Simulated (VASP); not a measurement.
# Density of states of Al₂O₃

Corundum (Al₂O₃) in the trigonal space group R3̄c, a = 4.734 Å and c = 12.903 Å. Computed with LDA in VASP (9 × 9 × 9 k-points). The cell was relaxed with LDA. Zero is the top of the valence band.

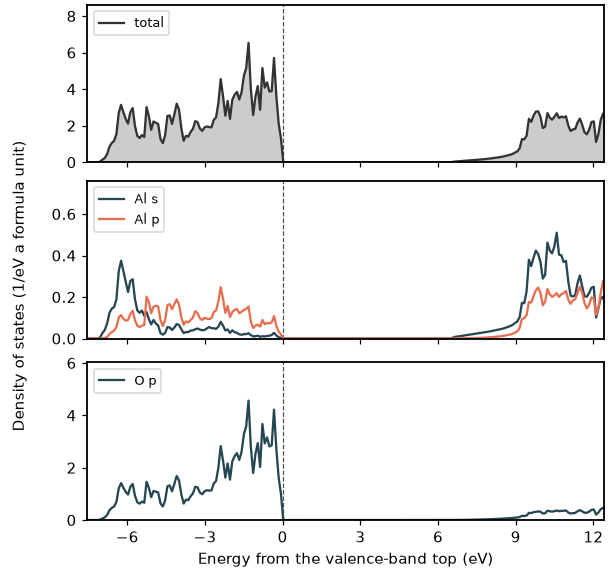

On the mesh of the run the filled and the empty states are 6.40 eV apart. From about −7.0 eV up to zero the filled states follow one another without a break and hold 18 electrons a formula unit; taken together they are mostly O p (about 60 %). The run's other 6 electrons a formula unit lie deeper. Gaps from LDA tend to fall short of measured ones. Just above the gap the states are so sparse that the curve seems empty up to about 6.7 eV. Shares are parts of the total, and like the curves by orbital they count only what lies inside spheres round the atoms.

Measured cost: 23 s on 8 MPI ranks of Intel Xeon 6975P-C (Granite Rapids), shared host (VASP, SCF and DOS, LDA, Al2O3, 10 atoms, k-mesh 9×9×9, cutoff 520 eV).
